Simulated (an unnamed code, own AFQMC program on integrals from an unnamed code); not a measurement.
# ZrGe (singlet): AFQMC on the coupled-cluster ladder at distance Zr1–Ge2 = 4.325 Å, def2-SVP

How near does AFQMC come to the top of the ladder for ZrGe (singlet)?

Program: unnamed code, Gaussian basis, and an in-house AFQMC program on its integrals; all values are calculated. Level of theory: def2-SVP, frozen cores. These are calculated values, not measurements.

The runs, in order: PBE (unrestricted); r2SCAN (unrestricted); PBE0 (unrestricted); B3LYP (unrestricted); wB97M-V (unrestricted); B2PLYP (unrestricted); CCSD(T) on RHF; CCSDT(Q) on RHF; UHF; CCSD(T) on UHF; CCSDT(Q) on UHF; Phaseless AFQMC, CISD trial on UHF.

9 further runs of the same task are left out: 9 that didn't finish.

## Step 1: What is computed

The geometry derives from a PBE0/def2-TZVP stationary point (not a proven minimum). One bond is set to the value named and the two fragments are kept rigid. No spin-orbit coupling is included. Elements past krypton take def2 core potentials. The filled d shell of Ge may be among the frozen orbitals whatever the setting's name suggests; the logs give the count.

2 atoms, charge 0, spin multiplicity 1.

Atoms are counted from 1 here; the program's logs count them from 0.

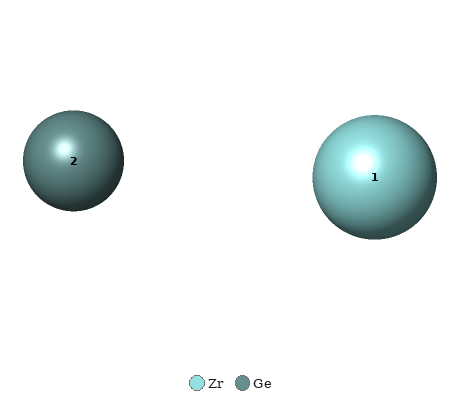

The structure; zirconium light teal, germanium teal; atoms are numbered from 1 in the order of the file.

As a file:

```
Zr    0.0000    0.0000    0.0000
Ge    0.0000    0.0000    4.3250
```

## Step 2: PBE (unrestricted)

in.yaml

```yaml
crystal:
  periodic: [false, false, false]
  atoms:
    - {symbol: Zr, position_ang: [0.000000, 0.000000, 0.000000]}
    - {symbol: Ge, position_ang: [0.000000, 0.000000, 4.325000]}
basis:
  gaussian: {orbitals: def2-SVP}
magnetization: {spin_polarized: true, initial_magnetization: 0}
hamiltonian: {xc: {name: PBE}}
output: {orbitals: {seedname: orbitals}}
```

Launch:

```sh
$ dft run in.yaml --threads 1 --pin off --events-out ev --progress --plain --max-ram 1382MiB
```

Output, shortened:

```text
Functional definition: PBE
  name "PBE"
  cite "Perdew, Burke & Ernzerhof, Phys. Rev. Lett. 77, 3865 (1996) doi:10.1103/PhysRevLett.77.3865"
  parent pbe
[...]
629 factors; their error is unknown
[...]
mean field -57776.50760488 eV, -2123.2474921559 hartree, gradient 9.7e-6 eV, S^2 2.470124; 36 other end points of the search recorded, 0 dependent functions left out
reference -57776.50764230 eV, -2123.2474935313 hartree; 22, 22 occupied and 41, 41 virtual orbitals, 629 factors
Total energy: -57776.50764230 eV, -2123.2474935313 hartree
```

Wall time 46 s (1 thread of AMD EPYC 9R45 (Zen 5), shared host).

From the report: ⟨S²⟩ of the determinant 2.470 (pure singlet: 0.00). The determinant is far from a pure spin state, so its energy mixes those of several spin states (harmless only where they are near-degenerate, as at dissociation).

## Step 3: r2SCAN (unrestricted)

Edit in.yaml of step 2 so:

```diff
@@ -8,3 +8,2 @@
 magnetization: {spin_polarized: true, initial_magnetization: 0}
-hamiltonian: {xc: {name: PBE}}
-output: {orbitals: {seedname: orbitals}}
+hamiltonian: {xc: {name: r2SCAN}}
```

The command is unchanged.

Output, shortened:

```text
Functional definition: r2SCAN
  name "r2SCAN"
  cite "Furness, Kaplan, Ning, Perdew & Sun, J. Phys. Chem. Lett. 11, 8208 (2020) doi:10.1021/acs.jpclett.0c02405"
  cite "Furness, Kaplan, Ning, Perdew & Sun, J. Phys. Chem. Lett. 11, 9248 (2020) doi:10.1021/acs.jpclett.0c03077"
  parent r2scan
[...]
629 factors; their error is unknown
[...]
mean field -57785.22708538 eV, -2123.5679271542 hartree, gradient 8.8e-6 eV, S^2 2.724141; 33 other end points of the search recorded, 0 dependent functions left out
reference -57785.22711186 eV, -2123.5679281270 hartree; 22, 22 occupied and 41, 41 virtual orbitals, 629 factors
Total energy: -57785.22711186 eV, -2123.5679281270 hartree
```

It took 76 s on 1 thread of AMD EPYC 9R45 (Zen 5), shared host.

From the report: ⟨S²⟩ of the determinant 2.724 (pure singlet: 0.00). The determinant is far from a pure spin state, so its energy mixes those of several spin states (harmless only where they are near-degenerate, as at dissociation).

## Step 4: PBE0 (unrestricted)

Edit in.yaml of step 3 so:

```diff
@@ -8,2 +8,3 @@
 magnetization: {spin_polarized: true, initial_magnetization: 0}
-hamiltonian: {xc: {name: r2SCAN}}
+hamiltonian: {xc: {name: PBE0}}
+output: {orbitals: {seedname: orbitals}}
```

Same command.

Output, shortened:

```text
Functional definition: PBE0
  name "PBE0"
  cite "Adamo & Barone, J. Chem. Phys. 110, 6158 (1999) doi:10.1063/1.478522"
  cite "Perdew, Burke & Ernzerhof, Phys. Rev. Lett. 77, 3865 (1996) doi:10.1103/PhysRevLett.77.3865"
  parent pbe
[...]
643 factors; integrals over basis functions are off by at most 1.9e-4 eV
[...]
mean field -57777.37554038 eV, -2123.2793881972 hartree, gradient 1.2e-6 eV, S^2 2.434913; 34 other end points of the search recorded, 0 dependent functions left out
reference -57777.37556853 eV, -2123.2793892319 hartree; 22, 22 occupied and 41, 41 virtual orbitals, 643 factors
Total energy: -57777.37556853 eV, -2123.2793892319 hartree
```

Run time: 59 s. Hardware: 1 thread of AMD EPYC 9R45 (Zen 5), shared host.

From the report: ⟨S²⟩ of the determinant 2.435 (pure singlet: 0.00). The determinant is far from a pure spin state, so its energy mixes those of several spin states (harmless only where they are near-degenerate, as at dissociation).

## Step 5: B3LYP (unrestricted)

Edit in.yaml of step 4 so:

```diff
@@ -8,3 +8,2 @@
 magnetization: {spin_polarized: true, initial_magnetization: 0}
-hamiltonian: {xc: {name: PBE0}}
-output: {orbitals: {seedname: orbitals}}
+hamiltonian: {xc: {name: B3LYP}}
```

The command is unchanged.

Output, shortened:

```text
Functional definition: B3LYP
  name "B3LYP"
  cite "Stephens, Devlin, Chabalowski & Frisch, J. Phys. Chem. 98, 11623 (1994) doi:10.1021/j100096a001"
  cite "Becke, Phys. Rev. A 38, 3098 (1988) doi:10.1103/PhysRevA.38.3098"
  cite "Lee, Yang & Parr, Phys. Rev. B 37, 785 (1988) doi:10.1103/PhysRevB.37.785"
  cite "Vosko, Wilk & Nusair, Can. J. Phys. 58, 1200 (1980) doi:10.1139/p80-159"
[...]
643 factors; integrals over basis functions are off by at most 1.9e-4 eV
[...]
mean field -57786.66368883 eV, -2123.6207213572 hartree, gradient 5.2e-6 eV, S^2 2.045532; 20 other end points of the search recorded, 0 dependent functions left out
reference -57786.66389018 eV, -2123.6207287564 hartree; 22, 22 occupied and 41, 41 virtual orbitals, 643 factors
Total energy: -57786.66389018 eV, -2123.6207287564 hartree
```

Run time: 65 s. Hardware: 1 thread of AMD EPYC 9R45 (Zen 5), shared host.

From the report: ⟨S²⟩ of the determinant 2.046 (pure singlet: 0.00). The determinant is far from a pure spin state, so its energy mixes those of several spin states (harmless only where they are near-degenerate, as at dissociation).

## Step 6: wB97M-V (unrestricted)

Edit in.yaml of step 5 so:

```diff
@@ -8,2 +8,3 @@
 magnetization: {spin_polarized: true, initial_magnetization: 0}
-hamiltonian: {xc: {name: B3LYP}}
+hamiltonian: {xc: {name: wB97M-V}}
+output: {orbitals: {seedname: orbitals}}
```

Launched as before.

Output, shortened:

```text
Functional definition: wB97M-V
  name "wB97M-V"
  cite "Mardirossian & Head-Gordon, J. Chem. Phys. 144, 214110 (2016) doi:10.1063/1.4952647"
  cite "Becke, J. Chem. Phys. 107, 8554 (1997) doi:10.1063/1.475007"
  cite "Vydrov & Van Voorhis, J. Chem. Phys. 133, 244103 (2010) doi:10.1063/1.3521275"
  # Of w^i u^j: cxij and so on, Table III.
[...]
  gx(w, u) = 1 - cx + cx01*u + cx10*w
  gss(w, u) = css00 + css04*u^4 + css10*w + css20*w^2 + css43*w^4*u^3
  gos(w, u) = cos00 + cos10*w + (cos20 + cos21*u)*w^2 + (cos60 + cos61*u)*w^6
[...]
      + integral(e_c_pw_mod_opposite_spin*gos(b97_w_opposite, b97_u_opposite)) + vv10(b, c)
643 factors; integrals over basis functions are off by at most 1.9e-4 eV
170 factors; integrals over basis functions are off by at most 6.8e-5 eV
[...]
mean field -57779.56539693 eV, -2123.3598639412 hartree, gradient 1.5e-6 eV, S^2 2.012389; 11 other end points of the search recorded, 0 dependent functions left out
reference -57779.56543493 eV, -2123.3598653377 hartree; 22, 22 occupied and 41, 41 virtual orbitals, 643 factors
Total energy: -57779.56543493 eV, -2123.3598653377 hartree
```

Wall time 4.4 min (1 thread of AMD EPYC 9R45 (Zen 5), shared host); peak memory 0.43 GiB.

From the report: ⟨S²⟩ of the determinant 2.012 (pure singlet: 0.00). The determinant is far from a pure spin state, so its energy mixes those of several spin states (harmless only where they are near-degenerate, as at dissociation).

## Step 7: B2PLYP (unrestricted)

Edit in.yaml of step 6 so:

```diff
@@ -8,3 +8,3 @@
 magnetization: {spin_polarized: true, initial_magnetization: 0}
-hamiltonian: {xc: {name: wB97M-V}}
-output: {orbitals: {seedname: orbitals}}
+hamiltonian: {xc: {name: B2PLYP}}
+correlation: {electrons: outside_noble_gas}
```

Launched as before.

Output, shortened:

```text
Functional definition: B2PLYP
  name "B2PLYP"
  cite "Grimme, J. Chem. Phys. 124, 034108 (2006) doi:10.1063/1.2148954"
  cite "Becke, Phys. Rev. A 38, 3098 (1988) doi:10.1103/PhysRevA.38.3098"
  cite "Lee, Yang & Parr, Phys. Rev. B 37, 785 (1988) doi:10.1103/PhysRevB.37.785"
[...]
643 factors; integrals over basis functions are off by at most 1.9e-4 eV
[...]
mean field -57768.51454237 eV, -2122.9537525265 hartree, gradient 1.9e-6 eV, S^2 2.054476; 17 other end points of the search recorded, 0 dependent functions left out
18 core orbitals not correlated: weight in the atoms' cores, before any rotation towards them, 1.000 or more for the frozen orbitals, at most 0.000 for the correlated occupied ones
reference -57768.51466747 eV, -2122.9537571240 hartree; 4, 4 occupied and 41, 41 virtual orbitals, 643 factors
second order -2.84001341 eV of doubles, -0.00000000 eV of singles
Total energy: -57769.28147109 eV, -2122.9819366373 hartree
```

Run time: 1.7 min. Hardware: 1 thread of AMD EPYC 9R45 (Zen 5), shared host.

From the report: ⟨S²⟩ of the determinant 2.054 (pure singlet: 0.00). The determinant is far from a pure spin state, so its energy mixes those of several spin states (harmless only where they are near-degenerate, as at dissociation).

## Step 8: CCSD(T) on RHF

in.yaml

```yaml
crystal:
  periodic: [false, false, false]
  atoms:
    - {symbol: Zr, position_ang: [0.000000, 0.000000, 0.000000]}
    - {symbol: Ge, position_ang: [0.000000, 0.000000, 4.325000]}
basis:
  gaussian: {orbitals: def2-SVP}
magnetization: {spin_polarized: false}
correlation: {method: ccsd_t, electrons: outside_noble_gas, hamiltonian_folder: ham}
```

Launched as before.

Output, shortened:

```text
Functional definition: HF
  name "HF"
  cite "Fock, Z. Phys. 61, 126 (1930) doi:10.1007/BF01340294"
  parent pbe
[...]
643 factors; integrals over basis functions are off by at most 1.9e-4 eV
[...]
mean field -57725.39489821 eV, -2121.3691348313 hartree, gradient 2.2e-10 eV, S^2 0.000000; 35 other end points of the search recorded, 0 dependent functions left out; unrestricted orbitals would lower it
[...]
determinant -57725.39489821 eV, -2121.3691348313 hartree, with singles and doubles -57729.42563609 eV, -2121.5172617162 hartree
determinant -57725.39458492 eV, -2121.3691233181 hartree, with singles and doubles -57729.41937480 eV, -2121.5170316180 hartree
determinant -57725.37521477 eV, -2121.3684114780 hartree, with singles and doubles -57729.44655846 eV, -2121.5180305989 hartree
determinant -57725.37322303 eV, -2121.3683382832 hartree, with singles and doubles -57729.40630092 eV, -2121.5165511617 hartree
[...]
determinant -57725.26054475 eV, -2121.3641974325 hartree, with no singles and doubles
determinant -57725.25632315 eV, -2121.3640422916 hartree, with no singles and doubles
determinant -57725.01286467 eV, -2121.3550953575 hartree, with singles and doubles -57729.23087584 eV, -2121.5101044090 hartree
[...]
unrestricted determinant -57728.86143181 eV, -2121.4965275912 hartree, S^2 2.4412
18 core orbitals not correlated: weight in the atoms' cores, before any rotation towards them, 1.000 or more for the frozen orbitals, at most 0.000 for the correlated occupied ones
reference -57725.37292296 eV, -2121.3683272557 hartree; 4, 4 occupied and 41, 41 virtual orbitals, 643 factors
second order -2.71754809 eV of doubles, -0.00000000 eV of singles
cycle   1  -4.14300573 eV  change   -4.7e-7 eV  update   9.7e-6
[...]
cycle  24  -4.14301192 eV  change    1.2e-6 eV  update   2.2e-6
perturbative correction -0.38599966 eV, -0.0141852259 hartree
WARN: in the space of 8 natural orbitals, full CI finds another state of this spin 1.899 eV below this run's state, or below the method's energy where it doesn't find this run's state
Total energy: -57729.90193455 eV, -2121.5347653616 hartree
```

It took 52 s on 1 thread of AMD EPYC 9R45 (Zen 5), shared host.

From the report: correlation -4.5290 eV; T1 0.038; largest double amplitude 0.28. The report marks this result as in doubt.

This run also writes the integrals to the folder ham.

## Step 9: CCSDT(Q) on RHF

Edit in.yaml of step 8 so:

```diff
@@ -8,2 +8,2 @@
 magnetization: {spin_polarized: false}
-correlation: {method: ccsd_t, electrons: outside_noble_gas, hamiltonian_folder: ham}
+correlation: {method: ccsdt_q, electrons: outside_noble_gas}
```

Launched as before.

Output, shortened:

```text
Functional definition: HF
  name "HF"
  cite "Fock, Z. Phys. 61, 126 (1930) doi:10.1007/BF01340294"
  parent pbe
[...]
1018 factors; integrals over basis functions are off by at most 1.5e-7 eV
[...]
mean field -57725.39490843 eV, -2121.3691352067 hartree, gradient 2.7e-10 eV, S^2 0.000000; 35 other end points of the search recorded, 0 dependent functions left out; unrestricted orbitals would lower it
[...]
determinant -57725.39490843 eV, -2121.3691352067 hartree, with singles and doubles -57729.42565105 eV, -2121.5172622659 hartree
determinant -57725.39459242 eV, -2121.3691235935 hartree, with singles and doubles -57729.41938589 eV, -2121.5170320257 hartree
determinant -57725.37522348 eV, -2121.3684117981 hartree, with singles and doubles -57729.44657437 eV, -2121.5180311838 hartree
determinant -57725.37323241 eV, -2121.3683386279 hartree, with singles and doubles -57729.40631120 eV, -2121.5165515396 hartree
[...]
determinant -57721.71012015 eV, -2121.2337217350 hartree, with singles and doubles -57728.90098108 eV, -2121.4979810001 hartree
determinant -57721.71012015 eV, -2121.2337217350 hartree, with singles and doubles -57730.87355755 eV, -2121.5704718484 hartree
[...]
unrestricted determinant -57728.86144451 eV, -2121.4965280579 hartree, S^2 2.4412
18 core orbitals not correlated: weight in the atoms' cores, before any rotation towards them, 1.000 or more for the frozen orbitals, at most 0.000 for the correlated occupied ones
reference -57721.71012015 eV, -2121.2337217350 hartree; 4, 4 occupied and 41, 41 virtual orbitals, 1018 factors
second order -10.74809745 eV of doubles, -0.00000000 eV of singles
cycle   1  -6.20509401 eV  change   -8.2e-1 eV  update   1.9e-1
[...]
cycle  61  -10.43005881 eV  change   -4.4e-8 eV  update   3.3e-7
perturbative correction 1.51975085 eV, 0.0558498135 hartree
WARN: the results are in doubt because among natural orbitals full CI differs from the method by -1.196 eV
Total energy: -57730.62042810 eV, -2121.5611695129 hartree
In doubt: among natural orbitals full CI differs from the method by -1.196 eV
```

It took 76 s on 1 thread of AMD EPYC 9R45 (Zen 5), shared host; peak memory 0.29 GiB.

From the report: correlation -8.9103 eV; T1 0.129; largest double amplitude 0.90. Mind the lines of doubt at the end of the log.

(Continued in part 2 of 2.)
